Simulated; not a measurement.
**ZrS3: further runs on the relaxed cell**

The task, for ZrS3: compare with the cell as listed and compute the optical spectrum.

Computed with an electronic-structure code (DFT PBE+D3(BJ), scalar-relativistic, plane waves, PAW, unless a step's input says otherwise).

1 further run of the same task is left out (set aside as unsound or not needed).

### 1 The structure to begin with

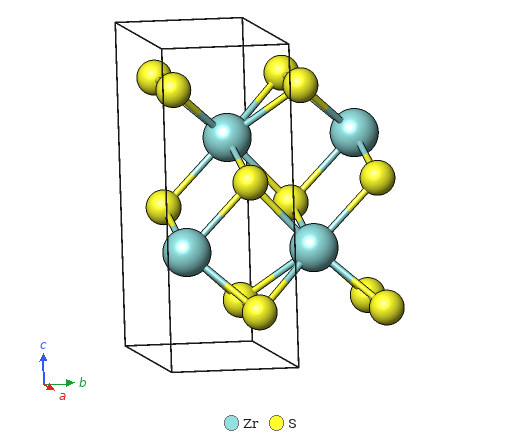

Start, viewed slightly off an axis; zirconium light teal, sulfur yellow. 1×2×1 cells are drawn.

Structure file:

```cif
data_structure
_symmetry_space_group_name_H-M 'P2_1/m'
_symmetry_Int_Tables_number 11
_cell_length_a 5.0856
_cell_length_b 3.6095
_cell_length_c 8.8999
_cell_angle_alpha 90.000
_cell_angle_beta 97.038
_cell_angle_gamma 90.000
_cell_volume 162.14
loop_
_atom_site_label
_atom_site_type_symbol
_atom_site_symmetry_multiplicity
_atom_site_Wyckoff_symbol
_atom_site_fract_x
_atom_site_fract_y
_atom_site_fract_z
_atom_site_occupancy
Zr1 Zr 2 e 0.28340 0.75000 0.65636 1
S1 S 2 e 0.87898 0.75000 0.16424 1
S2 S 2 e 0.23771 0.25000 0.44418 1
S3 S 2 e 0.52967 0.25000 0.83062 1
```

It goes back to an entry of the Materials Project, which need not be the stable form.

It is the result of an earlier relaxation at this level (volume 20.27 Å³/atom; gap on the mesh: 1.03 eV).

### 2 Back to the database's cell

input.yaml

```yaml
crystal:
  lattice:
    - [5.1784842734, 0.0, 0.0]
    - [0.0, 3.65162466, 0.0]
    - [-1.1882176588, 0.0, 9.120816197]
  atoms:
    - { symbol: Zr, position: [0.28475845, 0.75, 0.65178673] }
    - { symbol: Zr, position: [0.71524155, 0.25, 0.34821327] }
    - { symbol: S, position: [0.87426438, 0.75, 0.17590559] }
    - { symbol: S, position: [0.12573562, 0.25, 0.82409441] }
    - { symbol: S, position: [0.23786358, 0.25, 0.44720625] }
    - { symbol: S, position: [0.76213642, 0.75, 0.55279375] }
    - { symbol: S, position: [0.52338434, 0.25, 0.82381262] }
    - { symbol: S, position: [0.47661566, 0.75, 0.17618738] }
basis:
  ecutwfc: 420
kpoints:
  mp_grid: { grid: [6, 8, 4] }
hamiltonian:
  xc: pbe
  dispersion: d3bj
scf:
  occupations: { method: gaussian, width: 0.02 }
output:
  forces: true
  stress: true
  eigenvalues: true
  populations: true
```

The run is started by

```bash
dft run input.yaml --threads 2 --pin off --max-ram 5120MiB --backend cpu --events-out ev --progress --plain --runs-dir out
```

Log (excerpt; [...] marks lines left out):

```text
Warning: RAYON_NUM_THREADS=2 ignored (pool sized by the plan → 2); use --threads N
[...]
Pseudopotentials: kind: paw
Pseudopotential: Zr, paw, valence charge 12, recommended cutoff 420 eV (normal), Zr.paw
Pseudopotential: S, paw, valence charge 6, recommended cutoff 420 eV (normal), S.paw
Functional definition: PBE
[...]
Crystal: 8 atoms, lattice volume = 172.474 Å³
Basis set: ecut = 420 eV, 3389 PW (Γ), exchange–correlation on 72×50×128 points (8 copies of the dense FFT grid, shifted against one another)
Bands: 38, of which v1, the nominal top of the filled ones, is band 30 counted from 1 (29 counted from 0)
Symmetry: 4 space group operations
Space group: P21/m (ITA 11), of the structure as read, at distance tolerance 5.6e-5 Å
[...]
  atom   4  S     -0.38514254     0.00000000    -0.02886808
  atom   5  S      0.00056551     0.00000000    -0.06728407
  atom   6  S     -0.00056551     0.00000000     0.06728407
  atom   7  S      0.38580051     0.00000000    -0.04052905
  atom   8  S     -0.38580051     0.00000000     0.04052905
[...]
--- Stress (GPa, compression-positive) ---
       -1.030132       0.000000       0.019193
        0.000000      -2.363089       0.000000
        0.019193       0.000000      -1.833178
  P = ⅓ Tr σ = -1.7421 GPa (-17.421 kbar)
--- Band table (eV; the first three rows and the last of 70) ---
[...]
--- Löwdin populations: 8 sites ---
  site symbol       q [e]
     0     Zr     11.2856
     1     Zr     11.2856
     2      S      6.0654
     3      S      6.0654
     4      S      6.3624
     5      S      6.3624
     6      S      6.0709
     7      S      6.0709
  spilling = 0.007192 (of n_electrons = 60.000000)
```

It took 14 s on 2 threads of Arm Neoverse V2, shared host; peak memory 0.63 GiB.

By site:

```csv
atom,Löwdin electrons
Zr1,11.29
Zr2,11.29
S3,6.07
S4,6.07
S5,6.36
S6,6.36
S7,6.07
S8,6.07
```

The Löwdin counts miss 0.43 of the 60 electrons, which the atomic orbitals do not span, so they are no charges.

### 3 Variant: occupations.method tetrahedron, width left out

Changes to input.yaml since step 2:

```diff
@@ -22,7 +22,6 @@
 scf:
-  occupations: { method: gaussian, width: 0.02 }
+  occupations: { method: tetrahedron }
 output:
   forces: true
+  eigenvalues: true
   stress: true
-  eigenvalues: true
-  populations: true
```

The run is started by

```bash
dft run input.yaml --threads 2 --pin off --max-ram 5120MiB --backend cpu --events-out ev --progress --plain --runs-dir out
```

Log:

```text
Warning: output.forces, output.stress, relax.cell or npt_langevin: where a Kohn–Sham band that disperses or a degenerate level is filled in part under the method tetrahedron, the forces or the stress that this run publishes need not agree with its energy (scf.occupations.method in the input reference, under Limitations); prefer a smearing scheme for the forces or the stress
Warning: RAYON_NUM_THREADS=2 ignored (pool sized by the plan → 2); use --threads N
Engine: dft, aarch64-unknown-linux-gnu
[... 4 set-up lines as earlier in the session ...]
  parameter kappa = 0.804
  parameter beta = 0.06672455060314922
  exchange = pbe_x(kappa = kappa, mu = beta*pi^2/3)
  correlation = pbe_c(beta = beta)
Crystal: 8 atoms, lattice volume = 172.474 Å³
Basis set: ecut = 420 eV, 3389 PW (Γ), exchange–correlation on 72×50×128 points (8 copies of the dense FFT grid, shifted against one another)
Bands: 38, of which v1, the nominal top of the filled ones, is band 30 counted from 1 (29 counted from 0)
[... 2 set-up lines as earlier in the session ...]
k-points: 70 of 192
Non-local potential: Zr, projectors of the file, l = 0: 3, l = 1: 2, l = 2: 2, l = 3: 2
Non-local potential: S, projectors of the file, l = 0: 2, l = 1: 2, l = 2: 2
PAW form: soft (Blöchl's): semilocal exchange-correlation on the pseudo side does not see the compensation charge
PAW one-centre angular grid: Zr, 590 points (default); XC on 64 Gauss nodes
PAW one-centre angular grid: S, 110 points (default); XC on 64 Gauss nodes
Initial density: superposition of atomic densities (neutral atoms: chi_scale 0, normalization atom), corrected by the library's trained network
Initial wavefunctions: pseudopotential atomic-orbital guess
Functional: x = pbe(κ = 0.804, μ = 0.2195149727645171), c = pbe(β = 0.06672455060314922)
SCF iter   1: F=—  HF=-13792.643743 eV  |F-HF|=—  |Δ(HF+E_count)|=         —  Δρ=4.64e-3  dr2=8.91e-2  ethr=1.77e-3  ⟨swp⟩=6.3  Hψ=11545  notcnv=0
preconditioner: auto → Resta (q_TF=auto, 2.288 Å⁻¹)  ε∞=6.0  [insulator: Δε(μ)=1.148 eV  Ē_g=8.407 eV  n_scr=40 (ndim 8)  ℏωp=18.8 eV  f_vac=0.023  ε∞_Penn≈6.0]
SCF iter   2: F=—  HF=-13792.634759 eV  |F-HF|=—  |Δ(HF+E_count)|=   8.98e-3  Δρ=2.26e-3  dr2=1.02e-2  ethr=1.49e-4  ⟨swp⟩=2.1  Hψ=3606  notcnv=0  defer=179
SCF iter   3: F=—  HF=-13792.636487 eV  |F-HF|=—  |Δ(HF+E_count)|=   1.73e-3  Δρ=9.05e-4  dr2=1.73e-3  ethr=1.69e-5  ⟨swp⟩=2.8  Hψ=4320  notcnv=0  defer=179
SCF iter   4: F=—  HF=-13792.636956 eV  |F-HF|=—  |Δ(HF+E_count)|=   4.69e-4  Δρ=2.00e-4  dr2=1.20e-4  ethr=2.88e-6  ⟨swp⟩=2.7  Hψ=4119  notcnv=0  defer=179
SCF iter   5: F=—  HF=-13792.636992 eV  |F-HF|=—  |Δ(HF+E_count)|=   3.58e-5  Δρ=7.76e-5  dr2=1.25e-5  ethr=2.00e-7  ⟨swp⟩=2.9  Hψ=4124  notcnv=0  defer=179
SCF iter   6: F=—  HF=-13792.636842 eV  |F-HF|=—  |Δ(HF+E_count)|=   1.50e-4  Δρ=1.93e-5  dr2=9.28e-7  ethr=2.09e-8  ⟨swp⟩=2.0  Hψ=4269  notcnv=0  defer=179
SCF iter   7: F=-13792.636843 eV  HF=-13792.636843 eV  |F-HF|=7.26e-8  |Δ(HF+E_count)|=   1.21e-6  Δρ=4.70e-6  dr2=6.31e-8  ethr=1.67e-10  ⟨swp⟩=8.0  Hψ=11900  notcnv=0
SCF 1 converged in 7 iterations: F = -13792.636843 eV  dr2 = 6.31e-8
SCF converged after 7 iterations
Stability not checked: this state was not tested for a lower state beside it, because cold or Methfessel-Paxton smearing, or corrected tetrahedra, fill the levels in a way that the test cannot read (fill_not_monotonic; see scf.lower_state_search)
Free energy (F): -13792.636843 eV
Harris-Foulkes:  -13792.636843 eV  (|F-HF|=7.26e-8)
Internal energy: -13792.636843 eV  (E = F + TS)
E sigma→0 (E₀):  -13792.636843 eV
Fermi energy:    6.962339 eV
--- Per-component energies (eV) ---
  E_band       = -324.453075
  E_kinetic    = 1308.630112
  E_local      = -3161.138376  (includes V_loc(G=0)·N_el)
  E_nonlocal   = 327.807764
  E_hartree    = 1149.270560
  E_xc         = -908.467891
  E_vxc        = -909.657768  (∫ρ·V_xc dr)
  E_paw        = -9508.451136  (= ΣΔE_a)
  E_vpaw       = -188.630972  (= ΣTr[D̂ρ^β])
  E_aug_tail   = 0.000058  (compensation charges beyond the density's cutoff)
  E_ewald      = -2997.521021
  E_disp       = -2.766913  (pairwise vdW)
  E_smearing   = -0.000000  (= −TS)
  E_closure    = 0.000000  (closes the sum)
  Σ components = -13792.636843   (vs F -13792.636843, Δ=0.00e0)
--- Forces (eV/Å), atoms counted from 1 ---
  atom   1  Zr    -0.00144024     0.00000000    -0.07446547
  atom   2  Zr     0.00144024     0.00000000     0.07446547
  atom   3  S      0.38514262     0.00000000     0.02886812
  atom   4  S     -0.38514262     0.00000000    -0.02886812
  atom   5  S      0.00056552     0.00000000    -0.06728402
  atom   6  S     -0.00056552     0.00000000     0.06728402
  atom   7  S      0.38580044     0.00000000    -0.04052922
  atom   8  S     -0.38580044     0.00000000     0.04052922
  max |Σ_I F_I| component: 0.00e0 eV/Å
--- Stress (GPa, compression-positive) ---
       -1.030132       0.000000       0.019193
        0.000000      -2.363091       0.000000
        0.019193       0.000000      -1.833179
  P = ⅓ Tr σ = -1.7421 GPa (-17.421 kbar)
--- Band table (eV; the first three rows and the last of 70) ---
  k-point 0: bands = ["-41.6467", "-41.6437", "-19.8119", "-19.7711", "-19.6600", "-19.6496", "-19.5880", "-19.5605", "-7.9722", "-7.7454", "-5.3237", "-4.2294", "-2.9937", "-2.9703", "1.4081", "1.6865", "2.5053", "2.7440", "2.8110", "3.4789", "3.6235", "4.7126", "5.0820", "6.0000", "6.5244", "6.5309", "6.5809", "6.6514", "6.8486", "6.9530", "8.1946", "8.5785", "10.3423", "10.4272", "10.7305", "10.9879", "11.1036", "11.1730"]
  k-point 1: bands = ["-41.6467", "-41.6437", "-19.8118", "-19.7711", "-19.6600", "-19.6496", "-19.5880", "-19.5605", "-7.9447", "-7.7776", "-5.3157", "-4.2294", "-2.9954", "-2.9686", "1.4591", "1.6957", "2.0947", "2.8074", "3.1684", "3.4906", "3.6056", "4.7782", "5.1027", "5.8358", "6.4438", "6.5295", "6.6455", "6.6711", "6.8244", "6.9378", "8.1453", "8.6380", "10.3332", "10.4371", "10.6807", "10.9943", "11.0917", "11.1316"]
  k-point 2: bands = ["-41.6467", "-41.6437", "-19.8117", "-19.7712", "-19.6600", "-19.6496", "-19.5880", "-19.5605", "-7.8972", "-7.8298", "-5.3077", "-4.2294", "-2.9970", "-2.9671", "1.5664", "1.6946", "1.8263", "2.8075", "3.4006", "3.5072", "3.5829", "4.9004", "5.1238", "5.6044", "6.4278", "6.5359", "6.6376", "6.6952", "6.8005", "6.9278", "8.1129", "8.6812", "10.3227", "10.4468", "10.6490", "10.9853", "11.0672", "11.0875"]
  k-point 69: bands = ["-41.6343", "-41.6343", "-19.8722", "-19.8722", "-19.7418", "-19.7418", "-19.5586", "-19.5586", "-7.4339", "-7.4339", "-4.4200", "-4.4200", "-3.5058", "-3.5058", "2.0544", "2.0544", "3.3094", "3.3094", "3.7510", "3.7510", "3.9124", "3.9124", "4.1240", "4.1240", "5.1696", "5.1696", "5.5289", "5.5289", "6.0310", "6.0310", "8.9714", "8.9714", "10.2676", "10.2676", "10.4481", "10.4481", "11.1346", "11.1346"]
```

Run time: 10 s. Hardware: 2 threads of Arm Neoverse V2, shared host; peak memory 0.62 GiB.

```csv
run,ending,energy change,pressure (GPa),gap (eV),force (eV/Å),cycles,time
step 2,converged,0,-1.7,1.15,0.39,7,14 s
variant,converged,0.0 meV/atom (σ→0),-1.7,1.15,0.39,7,10 s
```

The changed input (smearing) leaves the energy the same to the digits printed.

### 4 Atoms relaxed in the listed cell

Changes to input.yaml since step 2:

```diff
@@ -27,2 +27,5 @@
   eigenvalues: true
-  populations: true
+relax:
+  adjacent_minimum: "off"
+  f_tol: 0.01
+  max_steps: 40
```

The run is started by

```bash
dft run input.yaml --threads 2 --pin off --max-ram 5120MiB --backend cpu --events-out ev --progress --plain --runs-dir out
```

Log (excerpt; [...] marks lines left out):

```text
Warning: output.stress: scf.convergence.dr2_threshold = 1e-7 eV (the SCF's general default) is looser than the 8e-10 eV advised for a printed stress (1e-10 eV for each atom of the cell: 8). What an SCF threshold leaves in a stress goes as its square root, and in the free energy as the [...]
Warning: RAYON_NUM_THREADS=2 ignored (pool sized by the plan → 2); use --threads N
[...]
[... 3 set-up lines as earlier in the session ...]
[...]
  F+E_penalty+E_count = -13792.64880669 eV   max|allowed force component| = 7.386e-3 eV/Å
  atoms:
    - { symbol: Zr, position: [0.2843814676543972, 0.75, 0.6505770969990271] }
    - { symbol: Zr, position: [0.7156185323456028, 0.25, 0.3494229030009729] }
    - { symbol: S, position: [0.8765437991741232, 0.75, 0.17775801724630305] }
    - { symbol: S, position: [0.12345620082587687, 0.25, 0.8222419827536972] }
    - { symbol: S, position: [0.23759998092084966, 0.25, 0.44610064428313273] }
    - { symbol: S, position: [0.7624000190791504, 0.75, 0.5538993557168674] }
    - { symbol: S, position: [0.5256089058999298, 0.25, 0.8213525437521098] }
    - { symbol: S, position: [0.47439109410007024, 0.75, 0.17864745624789036] }
```

Run time: 49 s. Hardware: 2 threads of Arm Neoverse V2, shared host; peak memory 0.64 GiB.

Relaxation path:

| step | E - E(step 1) (eV/cell) | largest force component (eV/Å) |
| --- | --- | --- |
| 1 | 0.0000 | 0.3858 |
| 2 | 0.0371 | 0.2985 |
| 3 | -0.0111 | 0.1038 |
| 4 | -0.0119 | 0.0191 |
| 5 | -0.0120 | 0.0074 |

Step 1 is the start. Step 2 was tried and not accepted.

(Continued in part 2 of 3.)
